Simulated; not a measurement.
# Geometry relaxation, with input and output: CrSb3

System: CrSb3 (Pm-3m, 8 atoms in the cell).
Method: DFT PBE, scalar-relativistic, plane waves, PAW, no spin polarisation.

The structure derives from a Materials Project entry. It belongs to a series of runs on one base structure; here: 6 of 6 Fe sites taken by Sb, cell and atoms relaxed. Figures and captions count atoms from 1; the log counts them from 0 in places.

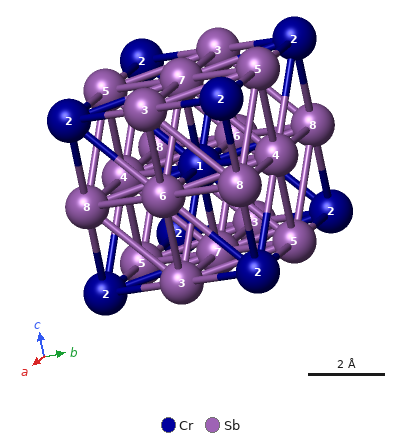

Fig. 1: The input geometry (ball-and-stick view of the cell of the calculation, seen slightly off an axis; atoms are numbered from 1 in the order of the input).

### Input
```yaml
crystal:
  lattice:
    - [-4.5175770291, 4.5175770291, 0.0]
    - [0.0, 4.5175770291, -4.5175770291]
    - [-4.5175770291, 0.0, -4.5175770291]
  atoms:
    - { symbol: Cr, position: [0.5, 0.5, 0.5] }
    - { symbol: Cr, position: [0.0, 0.0, 0.0] }
    - { symbol: Sb, position: [0.0, 0.5, 1.0] }
    - { symbol: Sb, position: [0.5, 0.0, 0.5] }
    - { symbol: Sb, position: [0.5, 0.0, 0.0] }
    - { symbol: Sb, position: [0.0, 0.5, 0.5] }
    - { symbol: Sb, position: [0.5, 0.5, 1.0] }
    - { symbol: Sb, position: [0.0, 0.0, 0.5] }
basis:
  ecutwfc: 420
kpoints:
  mp_grid: { grid: [8, 8, 8] }
hamiltonian:
  xc: pbe
scf:
  occupations: { method: gaussian, width: 0.1 }
output:
  forces: true
  stress: true
  eigenvalues: true
relax:
  adjacent_minimum: "off"
  f_tol: 0.015
  max_steps: 60
  cell: { stress_tol: 0.15 }
```

Hardware: 1 thread of Arm Neoverse V1, 24 GiB of memory available, shared host.

Run as:
```bash
dft run input.yaml --threads 1 --pin off --max-ram 2560MiB --backend cpu --events-out ev --progress --plain --runs-dir out
```

### The program's output
```
Engine: dft, aarch64-unknown-linux-gnu
Pseudopotentials: kind: paw
Pseudopotential: Cr, paw, valence charge 14, recommended cutoff 420 eV (normal), Cr.paw
Pseudopotential: Sb, paw, valence charge 15, recommended cutoff 420 eV (normal), Sb.paw
Functional definition: PBE
  parameter kappa = 0.804
  parameter beta = 0.06672455060314922
  exchange = pbe_x(kappa = kappa, mu = beta*pi^2/3)
  correlation = pbe_c(beta = beta)
Crystal: 8 atoms, lattice volume = 184.394 Å³
Basis set: ecut = 420 eV, 3647 PW (Γ), exchange–correlation on 90×90×90 points (8 copies of the dense FFT grid, shifted against one another)
Bands: 71, of which v1, the nominal top of the filled ones, is band 59 counted from 1 (58 counted from 0)
Symmetry: 96 space group operations
Space group: Pm-3m (ITA 221), of the structure as read, at distance tolerance 5.7e-5 Å
k-points: 29 of 512
Non-local potential: Cr, projectors of the file, l = 0: 3, l = 1: 2, l = 2: 3, l = 3: 1
Non-local potential: Sb, projectors of the file, l = 0: 2, l = 1: 2, l = 2: 2, l = 3: 2
PAW form: soft (Blöchl's): semilocal exchange-correlation on the pseudo side does not see the compensation charge
PAW one-centre angular grid: Cr, 590 points (default); XC on 64 Gauss nodes
PAW one-centre angular grid: Sb, 590 points (default); XC on 64 Gauss nodes
Initial density: superposition of atomic densities (neutral atoms: chi_scale 0, normalization atom), corrected by the library's trained network
Initial wavefunctions: pseudopotential atomic-orbital guess
Functional: x = pbe(κ = 0.804, μ = 0.2195149727645171), c = pbe(β = 0.06672455060314922)
SCF iter   1: F=—  HF=-45655.367407 eV  |F-HF|=—  |Δ(HF+E_count)|=         —  Δρ=1.44e-2  dr2=6.57e-1  ethr=1.77e-3  ⟨swp⟩=6.5  Hψ=7646  notcnv=0
preconditioner: auto → Kerker (q_TF=auto, 2.533 Å⁻¹)  [metal: Δε(μ)=0.001 eV  Ē_g=5.796 eV  σ=0.100 eV  W_gap=0.01  n_scr=58 (ndim 8)  ℏωp=17.7 eV  f_vac=0.000  D(μ)=20.59/eV (n_scr^D=282)]
SCF iter   2: F=—  HF=-45655.345696 eV  |F-HF|=—  |Δ(HF+E_count)|=   2.17e-2  Δρ=5.68e-3  dr2=1.29e-1  ethr=5.57e-4  ⟨swp⟩=1.2  Hψ=2385  notcnv=0
SCF iter   3: F=—  HF=-45655.338468 eV  |F-HF|=—  |Δ(HF+E_count)|=   7.23e-3  Δρ=1.23e-3  dr2=8.17e-3  ethr=1.09e-4  ⟨swp⟩=1.0  Hψ=1983  notcnv=0
SCF iter   4: F=—  HF=-45655.337888 eV  |F-HF|=—  |Δ(HF+E_count)|=   5.80e-4  Δρ=3.26e-4  dr2=1.93e-4  ethr=6.92e-6  ⟨swp⟩=1.8  Hψ=2096  notcnv=0
SCF iter   5: F=—  HF=-45655.337883 eV  |F-HF|=—  |Δ(HF+E_count)|=   4.31e-6  Δρ=4.16e-5  dr2=4.10e-6  ethr=1.63e-7  ⟨swp⟩=2.0  Hψ=2603  notcnv=0
SCF iter   6: F=—  HF=-45655.337954 eV  |F-HF|=—  |Δ(HF+E_count)|=   7.06e-5  Δρ=1.49e-5  dr2=5.58e-7  ethr=3.48e-9  ⟨swp⟩=3.0  Hψ=4078  notcnv=0
SCF iter   7: F=—  HF=-45655.337954 eV  |F-HF|=—  |Δ(HF+E_count)|=   3.33e-8  Δρ=8.14e-6  dr2=2.05e-7  ethr=8.47e-11  ⟨swp⟩=9.9  Hψ=8081  notcnv=0
SCF iter   8: F=-45655.337954 eV  HF=-45655.337954 eV  |F-HF|=7.93e-10  |Δ(HF+E_count)|=   7.68e-9  Δρ=1.07e-6  dr2=2.73e-9  ethr=8.47e-11  ⟨swp⟩=4.0  Hψ=6116  notcnv=0
SCF 1 converged in 8 iterations: F = -45655.337954 eV  dr2 = 2.73e-9
  greatest PAW one-centre occupation: 1.000 electrons in one spin orbital (limit 2), on the Cr atom at site 1 (counted from 0), in its partial waves of l = 0
relax step   1: F+E_penalty+E_count = -45655.33795378 eV  Δ(F+E_penalty+E_count) = +0.000e0 eV  max|allowed force component| = 5.317e-29 eV/Å  Δτ_max = 0.0000 Å  P = +0.002 GPa  Ω = 184.394 Å³  (8 SCF iters, dr2 threshold 1.00e-7 eV, accepted)
Initial density: handed on by an earlier stage of this run
Initial wavefunctions: pseudopotential atomic-orbital guess (no wavefunctions were taken with the density)
iter 1 solved again at ethr=1.34e-6 eV; its pass at ethr=3.10e-3 eV (dr2=1.58e-3 eV) is discarded
SCF iter   1: F=—  HF=-45655.337873 eV  |F-HF|=—  |Δ(HF+E_count)|=         —  Δρ=1.03e-6  dr2=2.38e-9  ethr=1.34e-6  ⟨swp⟩=3.6  Hψ=12741  notcnv=0
eigensolver tolerance schedule: the retry pair's looser diagonalisation over-reported the residual by 664351.23 of it (diagonalisation noise at an unbounded share of the residual, at the tolerance the schedule requests for it); recorded, not acted on — ethr = c·dr2/N_el stays at c = 1.0e-1
preconditioner: auto → Kerker (q_TF=auto, 2.533 Å⁻¹)  [metal: Δε(μ)=0.003 eV  Ē_g=5.830 eV  σ=0.100 eV  W_gap=0.01  n_scr=58 (ndim 8)  ℏωp=17.7 eV  f_vac=0.000  D(μ)=21.05/eV (n_scr^D=282)]
SCF iter   2: F=—  HF=-45655.337954 eV  |F-HF|=—  |Δ(HF+E_count)|=   8.08e-5  Δρ=7.72e-7  dr2=1.67e-9  ethr=2.02e-12  ⟨swp⟩=3.9  Hψ=5072  notcnv=0
iter 3 did not close the SCF: its close was put off for the readings that it lacked (scf_convergence_deferred on its scf_iter line)
SCF iter   3: F=-45655.337954 eV  HF=-45655.337954 eV  |F-HF|=1.46e-10  |Δ(HF+E_count)|=  1.67e-10  Δρ=3.75e-7  dr2=4.09e-10  ethr=1.42e-12  ⟨swp⟩=1.0  Hψ=2059  notcnv=0
iter 4 did not close the SCF: its close was put off for the readings that it lacked (scf_convergence_deferred on its scf_iter line)
SCF iter   4: F=-45655.337954 eV  HF=-45655.337954 eV  |F-HF|=7.28e-12  |Δ(HF+E_count)|=  5.82e-11  Δρ=1.13e-7  dr2=3.03e-11  ethr=1.00e-12  ⟨swp⟩=1.6  Hψ=2125  notcnv=0
iter 5 did not close the SCF: its close was put off for the readings that it lacked (scf_convergence_deferred on its scf_iter line)
SCF iter   5: F=-45655.337954 eV  HF=-45655.337954 eV  |F-HF|=0.00e0  |Δ(HF+E_count)|=  2.18e-11  Δρ=5.58e-8  dr2=7.56e-12  ethr=1.00e-12  ⟨swp⟩=1.0  Hψ=2059  notcnv=0
iter 6 did not close the SCF: its close was put off for the readings that it lacked (scf_convergence_deferred on its scf_iter line)
SCF iter   6: F=-45655.337954 eV  HF=-45655.337954 eV  |F-HF|=0.00e0  |Δ(HF+E_count)|=    0.00e0  Δρ=2.44e-8  dr2=1.80e-12  ethr=1.00e-12  ⟨swp⟩=1.0  Hψ=2059  notcnv=0
SCF iter   7: F=-45655.337954 eV  HF=-45655.337954 eV  |F-HF|=1.46e-11  |Δ(HF+E_count)|=  1.46e-11  Δρ=1.07e-8  dr2=3.60e-13  ethr=1.00e-12  ⟨swp⟩=1.1  Hψ=4247  notcnv=0
SCF 2 converged in 7 iterations: F = -45655.337954 eV  dr2 = 3.60e-13
relax step   2: F+E_penalty+E_count = -45655.33795378 eV  Δ(F+E_penalty+E_count) = -5.602e-10 eV  max|allowed force component| = 9.369e-29 eV/Å  Δτ_max = 0.0000 Å  P = +0.002 GPa  Ω = 184.394 Å³  stress off target by 1.89e-3 GPa  SCF on the basis re-selected at this cell (its energy is not comparable with the rows above)  (7 SCF iters)
```

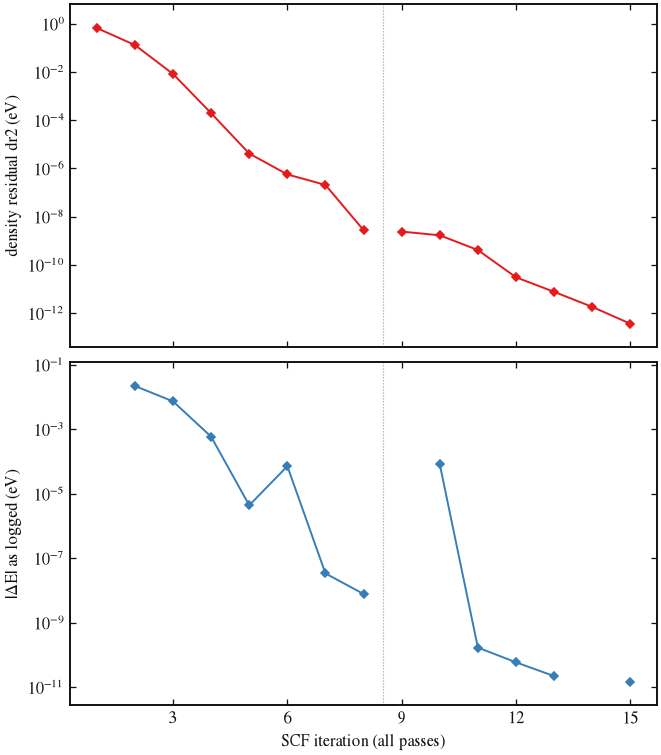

Fig. 2: Convergence of the self-consistent field: density residual dr2 and size of the energy change against the SCF iteration. The dotted lines part the SCF passes of the relaxation: geometry steps, rejected trials and re-solves on a re-selected basis. The passes take 8 and 7 iterations.

```
basis re-selected at this cell: Δ(F+E_penalty+E_count) = -5.602e-10 eV, ΔP = +0.000 GPa vs the last step (what re-selecting the basis moved, of the pressure what is left beyond the Pulay correction that the steps carried, after the strain that the cell walked since its last selection, with what the two solves' SCF thresholds leave and, on support functions, any second-order correction that the steps lacked; it is no measure of the basis error at this ecutwfc). This SCF's stress stands 1.89e-3 GPa from its target on what of the cell is left free (relax.cell.stress_tol is 1.50e-1 GPa) and its largest allowed force component is 9.37e-29 eV/Å (relax.f_tol is 1.50e-2 eV/Å): within both
SCF converged after 7 iterations
Free energy (F): -45655.337954 eV
Harris-Foulkes:  -45655.337954 eV  (|F-HF|=1.46e-11)
Internal energy: -45655.232724 eV  (E = F + TS)
E sigma→0 (E₀):  -45655.285339 eV
Entropy (-TS):   -0.105229 eV (-13.154 meV/atom)
Fermi energy:    12.903463 eV
--- Per-component energies (eV) ---
  E_band       = -1220.344962
  E_kinetic    = 1927.951656
  E_local      = -11384.007736  (includes V_loc(G=0)·N_el)
  E_nonlocal   = 2337.901095
  E_hartree    = 5138.135598
  E_xc         = -1107.458849
  E_vxc        = -930.206389  (∫ρ·V_xc dr)
  E_paw        = -29844.431743  (= ΣΔE_a)
  E_vpaw       = -3448.255578  (= ΣTr[D̂ρ^β])
  E_aug_tail   = 0.000763  (compensation charges beyond the density's cutoff)
  E_ewald      = -12723.323509
  E_smearing   = -0.105229  (= −TS)
  E_closure    = 0.000000  (closes the sum)
  Σ components = -45655.337954   (vs F -45655.337954, Δ=0.00e0)
--- Forces (eV/Å), atoms counted from 1 ---
  atom   1  Cr    -0.00000000     0.00000000    -0.00000000
  atom   2  Cr    -0.00000000     0.00000000     0.00000000
  atom   3  Sb    -0.00000000    -0.00000000     0.00000000
  atom   4  Sb    -0.00000000    -0.00000000     0.00000000
  atom   5  Sb    -0.00000000     0.00000000     0.00000000
  atom   6  Sb    -0.00000000     0.00000000    -0.00000000
  atom   7  Sb    -0.00000000    -0.00000000    -0.00000000
  atom   8  Sb    -0.00000000    -0.00000000     0.00000000
  max |Σ_I F_I| component: 7.10e-28 eV/Å
--- Stress (GPa, compression-positive) ---
        0.001886      -0.000000       0.000000
       -0.000000       0.001886      -0.000000
        0.000000      -0.000000       0.001886
  P = ⅓ Tr σ = 0.0019 GPa (0.019 kbar)
--- Band table (eV; the first three rows and the last of 29) ---
  k-point 0: bands = ["-58.5045", "-58.5045", "-29.8855", "-29.8855", "-29.8855", "-29.8850", "-29.8850", "-29.8850", "-16.5195", "-16.5195", "-16.5195", "-16.5157", "-16.4805", "-16.4805", "-16.4805", "-16.4463", "-16.4463", "-16.4463", "-16.4040", "-16.4040", "-16.4040", "-16.4040", "-16.4040", "-16.3987", "-16.3949", "-16.3949", "-16.3515", "-16.3515", "-16.3515", "-16.3350", "-16.3350", "-16.3293", "-16.3293", "-16.3293", "-16.3129", "-16.3129", "-16.3129", "-16.2926", "-0.2489", "3.5247", "3.5247", "3.5247", "5.6261", "5.6261", "6.0888", "7.6563", "7.6563", "7.6563", "8.1934", "8.1934", "8.1934", "11.8648", "12.5714", "12.5714", "12.5714", "12.6359", "12.8413", "12.8413", "12.9291", "12.9291", "13.1723", "13.1723", "13.1723", "13.8030", "13.8030", "13.8030", "15.9043", "15.9043", "15.9043", "17.4157", "17.4157"]
  k-point 1: bands = ["-58.5045", "-58.5045", "-29.8855", "-29.8855", "-29.8855", "-29.8851", "-29.8851", "-29.8851", "-16.5171", "-16.5155", "-16.5155", "-16.5122", "-16.4818", "-16.4771", "-16.4771", "-16.4462", "-16.4462", "-16.4414", "-16.4082", "-16.4050", "-16.4050", "-16.4034", "-16.4034", "-16.3970", "-16.3937", "-16.3937", "-16.3533", "-16.3509", "-16.3509", "-16.3358", "-16.3358", "-16.3334", "-16.3334", "-16.3323", "-16.3170", "-16.3170", "-16.3126", "-16.2949", "-0.1675", "3.1641", "3.5523", "3.5523", "5.3875", "5.3875", "6.3864", "7.7753", "7.7867", "7.7867", "8.0468", "8.5742", "8.5742", "12.1204", "12.2477", "12.2477", "12.5925", "12.7402", "12.7402", "12.9240", "12.9240", "12.9495", "13.1418", "13.1418", "13.2073", "13.8998", "14.0163", "14.0163", "15.1582", "15.7945", "15.7945", "16.9461", "16.9461"]
  k-point 2: bands = ["-58.5045", "-58.5045", "-29.8855", "-29.8855", "-29.8855", "-29.8852", "-29.8851", "-29.8851", "-16.5124", "-16.5046", "-16.5046", "-16.5005", "-16.4856", "-16.4695", "-16.4695", "-16.4451", "-16.4451", "-16.4276", "-16.4205", "-16.4086", "-16.4086", "-16.4013", "-16.4013", "-16.3918", "-16.3897", "-16.3897", "-16.3583", "-16.3493", "-16.3493", "-16.3443", "-16.3443", "-16.3423", "-16.3381", "-16.3381", "-16.3279", "-16.3279", "-16.3116", "-16.2999", "0.0750", "2.4405", "3.6426", "3.6426", "4.9157", "4.9157", "6.7556", "7.7173", "8.1664", "8.1664", "8.3527", "9.4551", "9.4551", "11.4393", "11.4393", "12.6240", "12.6348", "12.7570", "12.7570", "12.8885", "12.8885", "13.0504", "13.0504", "13.5170", "13.5839", "13.9481", "14.1233", "14.1233", "14.1872", "15.7628", "15.7628", "15.8777", "15.8777"]
  k-point 28: bands = ["-58.5045", "-58.5045", "-29.8857", "-29.8857", "-29.8853", "-29.8853", "-29.8851", "-29.8851", "-16.4911", "-16.4911", "-16.4711", "-16.4711", "-16.4559", "-16.4559", "-16.4382", "-16.4382", "-16.4264", "-16.4264", "-16.4242", "-16.4242", "-16.4208", "-16.4208", "-16.4077", "-16.4077", "-16.3745", "-16.3745", "-16.3685", "-16.3685", "-16.3567", "-16.3567", "-16.3556", "-16.3556", "-16.3447", "-16.3447", "-16.3396", "-16.3396", "-16.3288", "-16.3288", "1.4508", "1.4508", "2.5794", "2.5794", "4.6827", "4.6827", "8.1890", "8.1890", "9.5639", "9.5639", "9.7184", "9.7184", "10.8319", "10.8319", "11.1902", "11.1902", "12.2314", "12.2314", "12.6435", "12.6435", "12.6486", "12.6486", "13.3876", "13.3876", "13.4955", "13.4955", "14.1899", "14.1899", "14.9139", "14.9139", "14.9863", "14.9863", "15.8156"]
--- Relaxed structure (1 steps of the walk, 1 accepted, 1 SCFs on fresh bases) ---
  F+E_penalty+E_count = -45655.33795378 eV   max|allowed force component| = 9.369e-29 eV/Å   (the final SCF, on the basis selected at the relaxed cell)
  cell:  # Å, volume = 184.3940 Å³
    - [-4.5175770291, 4.5175770291, 0.0]
    - [0.0, 4.5175770291, -4.5175770291]
    - [-4.5175770291, 0.0, -4.5175770291]
  atoms:
    - { symbol: Cr, position: [0.5, 0.5, 0.5] }
    - { symbol: Cr, position: [0.0, 0.0, -0.0] }
    - { symbol: Sb, position: [0.0, 0.5, 1.0] }
    - { symbol: Sb, position: [0.5, 0.0, 0.5] }
    - { symbol: Sb, position: [0.5, 0.0, 0.0] }
    - { symbol: Sb, position: [0.0, 0.5, 0.5] }
    - { symbol: Sb, position: [0.5, 0.5, 1.0] }
    - { symbol: Sb, position: [0.0, 0.0, 0.5] }
```

### Trajectory as extended XYZ (Å, eV, eV/Å), 2 frames, from step=1 to step=2
```
8
Lattice="-4.5176 4.5176 0.0000 0.0000 4.5176 -4.5176 -4.5176 0.0000 -4.5176" Properties=species:S:1:pos:R:3:forces:R:3 step=1 energy=-45655.33795 pressure_GPa=0.00
Cr   -4.5176    4.5176   -4.5176    0.0000   0.0000   0.0000
Cr    0.0000    0.0000    0.0000    0.0000   0.0000   0.0000
Sb   -4.5176    2.2588   -6.7764    0.0000   0.0000   0.0000
Sb   -4.5176    2.2588   -2.2588    0.0000   0.0000   0.0000
Sb   -2.2588    2.2588    0.0000    0.0000   0.0000   0.0000
Sb   -2.2588    2.2588   -4.5176    0.0000   0.0000   0.0000
Sb   -6.7764    4.5176   -6.7764    0.0000   0.0000   0.0000
Sb   -2.2588    0.0000   -2.2588    0.0000   0.0000   0.0000
8
Lattice="-4.5176 4.5176 0.0000 0.0000 4.5176 -4.5176 -4.5176 0.0000 -4.5176" Properties=species:S:1:pos:R:3:forces:R:3 step=2 energy=-45655.33795 pressure_GPa=0.00
Cr   -4.5176    4.5176   -4.5176    0.0000   0.0000   0.0000
Cr    0.0000    0.0000    0.0000    0.0000   0.0000   0.0000
Sb   -4.5176    2.2588   -6.7764    0.0000   0.0000   0.0000
Sb   -4.5176    2.2588   -2.2588    0.0000   0.0000   0.0000
Sb   -2.2588    2.2588    0.0000    0.0000   0.0000   0.0000
Sb   -2.2588    2.2588   -4.5176    0.0000   0.0000   0.0000
Sb   -6.7764    4.5176   -6.7764    0.0000   0.0000   0.0000
Sb   -2.2588    0.0000   -2.2588    0.0000   0.0000   0.0000
```

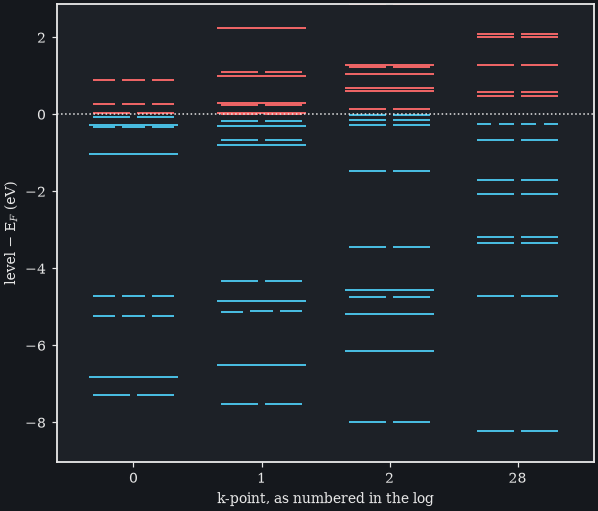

Fig. 3: Kohn–Sham levels near the Fermi level (dotted) at the few k-points that the log prints; levels within 0.02 eV of each other stand side by side. The system is metallic on the full mesh.

### Key numbers

```json
{"quantity": "outcome", "value": "converged"}
{"quantity": "space group (tolerance 0.01 Å)", "value": "Pm-3m (221)"}
{"quantity": "electrons treated", "value": "118"}
{"quantity": "free energy", "value": "−45655.3380 eV"}
{"quantity": "Fermi energy", "value": "12.903 eV"}
{"quantity": "gap on the k-point mesh", "value": "none (metallic)"}
{"quantity": "pressure", "value": "0.00 GPa"}
{"quantity": "final volume", "value": "184.39 Å³"}
{"quantity": "largest force (length of the vector) at the end", "value": "under 0.001 eV/Å"}
{"quantity": "final cell", "value": "a = 6.389 Å, b = 6.389 Å, c = 6.389 Å, α = 60.00°, β = 60.00°, γ = 60.00°"}
{"quantity": "wall time", "value": "62 s"}
{"quantity": "peak memory", "value": "0.61 GiB"}
```

The run has no spin polarisation, so a magnetic state may lie lower.
